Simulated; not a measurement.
# Formation energy of V_Cl in LiCl

A Cl vacancy (V_Cl) in LiCl (Fm3̄m), in a supercell of 128 atoms. The energies are PBE results of an electronic-structure code. Zero on the horizontal axis is the valence edge.

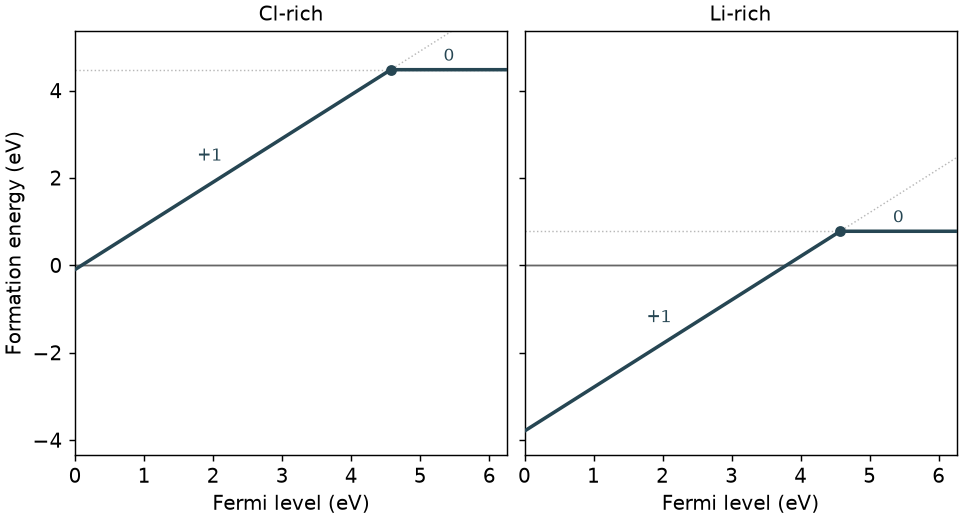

From the valence edge to the conduction edge the lowest charge state goes +1 → 0. The transition level is ε(+1/0) = 4.57 eV, counted from the valence edge. Going from Cl-rich to Li-rich conditions lowers all formation energies by 3.70 eV and leaves the transition levels where they are. Dotted lines continue the other charge states. Under Cl-rich and Li-rich conditions the energy falls below zero for some positions of the Fermi level, where the crystal would take up the defect by itself. Compounds other than the host aren't considered in these limits. Charge states from +1 to 0 were run. The corrections for finite cell size reach 0.03 eV. PBE gives a gap of 6.26 eV, probably less than the measured one, and it can misplace deep levels by an eV or more.

Unless a measurement is named, the values are calculated.

Measured cost of this study's runs, whether or not they are used above, all on 4 threads of Intel Xeon Platinum 8259CL at 2.50GHz (Skylake/Cascade Lake), shared host:

| run | level | formula | atoms | charge | k-mesh | cutoff | wall time |
| --- | --- | --- | --- | --- | --- | --- | --- |
| relaxation of atoms | PBE | Li64Cl63 | 127 | +1 | 1×1×1 | 420 eV | 75 s |
| relaxation of atoms | PBE, spin-polarised | Li64Cl63 | 127 | 0 | 1×1×1 | 420 eV | 2.2 min |
| SCF | PBE | LiCl | 2 | 0 | 4×4×4 | 420 eV | 0.34 s |
| SCF, from a saved state | PBE | Li64Cl63 | 127 | +1 | 1×1×1 | 420 eV | 21 s |
| SCF, from a saved state | PBE, spin-polarised | Li64Cl63 | 127 | 0 | 1×1×1 | 420 eV | 68 s |
| SCF and fields at the nuclei, from a saved state | PBE, spin-polarised | Li64Cl63 | 127 | 0 | 1×1×1 | 420 eV | 55 s |
| SCF and bands | PBE | LiCl | 2 | 0 | 4×4×4 | 420 eV | 0.72 s |
| place-levels (post-processing) | PBE | Li64Cl63 | 127 | 0 | – | – | 0.45 s |

Each time is that of one step. Some steps read the files of earlier runs, which need not all be listed here.
